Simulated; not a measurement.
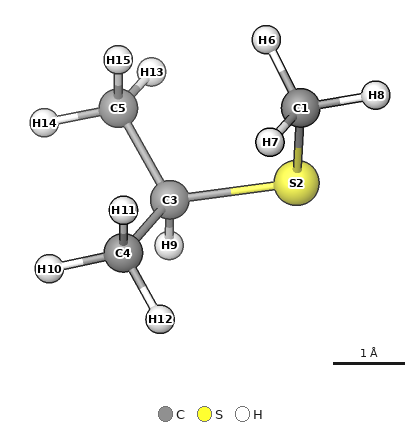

**Figure 1.** The structure (ball-and-stick view, seen at a tilt; atoms are numbered from 1 in the order of the input). Bond lengths as drawn: C–C 1.52 Å, C–H 1.09 to 1.10 Å and C–S 1.80 to 1.82 Å.

# Single-point calculation of C₄H₁₀S (charge +1)

The run: single-point calculation of C₄H₁₀S, charge +1, multiplicity 8. Method and program: UKS BHLYP/aug-cc-pVTZ.

Some settings of this run were made unusual or wrong on purpose. The geometry comes from this level: PBE0-D4/def2-TZVP.

**Input file**
```yaml
crystal:
  periodic: [false, false, false]
  atoms:
    - {symbol: C, position_ang: [-1.869852, -0.795727, 0.412194]}
    - {symbol: S, position_ang: [-0.429436, -0.732355, 1.484442]}
    - {symbol: C, position_ang: [0.805720, 0.097461, 0.437705]}
    - {symbol: C, position_ang: [1.173624, -0.714567, -0.791801]}
    - {symbol: C, position_ang: [0.417378, 1.523861, 0.089919]}
    - {symbol: H, position_ang: [-2.221456, 0.199856, 0.138143]}
    - {symbol: H, position_ang: [-1.687037, -1.386675, -0.486312]}
    - {symbol: H, position_ang: [-2.652290, -1.287417, 0.991441]}
    - {symbol: H, position_ang: [1.669957, 0.124582, 1.110302]}
    - {symbol: H, position_ang: [1.999399, -0.237329, -1.328066]}
    - {symbol: H, position_ang: [0.332695, -0.782536, -1.486625]}
    - {symbol: H, position_ang: [1.475046, -1.727228, -0.520810]}
    - {symbol: H, position_ang: [0.181373, 2.098872, 0.986285]}
    - {symbol: H, position_ang: [1.236741, 2.021804, -0.437262]}
    - {symbol: H, position_ang: [-0.453460, 1.546700, -0.570157]}
basis:
  gaussian: {orbitals: aug-cc-pVTZ}
total_charge: 1
magnetization: {spin_polarized: true, initial_magnetization: 7}
hamiltonian: {xc: {name: BHLYP}}
```

Hardware: 4 threads of Intel Xeon, 15 GiB of memory available, shared host.

Command:
```bash
dft run in.yaml --threads 4 --pin off --events-out ev --progress --plain --max-ram 10444MiB
```

**The program's output**
```
Functional definition: BHLYP
  name "BHLYP"
  cite "Becke, J. Chem. Phys. 98, 1372 (1993) doi:10.1063/1.464304"
  cite "Becke, Phys. Rev. A 38, 3098 (1988) doi:10.1103/PhysRevA.38.3098"
  cite "Lee, Yang & Parr, Phys. Rev. B 37, 785 (1988) doi:10.1103/PhysRevB.37.785"
  parameter a = 0.5
  exchange = (1 - a)*b88_x + a*exact_x
  correlation = lyp_c
1926 factors; their error is unknown
mean field evaluation 1: about -15094.9156 eV, gradient 5.6e1 eV
mean field evaluation 2: about -15088.4395 eV, gradient 6.6e1 eV
mean field evaluation 4: about -15111.2752 eV, gradient 5.9e0 eV
mean field evaluation 8: about -15111.6359 eV, gradient 3.2e-1 eV
mean field evaluation 16: about -15111.7329 eV, gradient 2.0e-2 eV
mean field evaluation 32: about -15111.7330 eV, gradient 5.0e-4 eV
mean field evaluation 64: about -15111.7222 eV, gradient 4.4e-1 eV
mean field -15111.73299338 eV, -555.3459444062 hartree, gradient 1.1e-5 eV, S^2 15.766177; 6 other end points of the search recorded, 0 dependent functions left out
reference -15111.73319442 eV, -555.3459517944 hartree; 28, 21 occupied and 436, 443 virtual orbitals, 1926 factors
Total energy: -15111.73319442 eV, -555.3459517944 hartree
```

**What the run reported**

- outcome: converged
- total energy: −15111.7332 eV
- ⟨S²⟩: 15.766
- SCF solution under orbital rotations: stable
- wall time: 75 s (CPU time 4.8 min)
- peak memory: 3.6 GiB

**What went wrong**

A setting was made wrong on purpose: spin. The run converged all the same; its numbers are those of the faulty input and shouldn't be used.
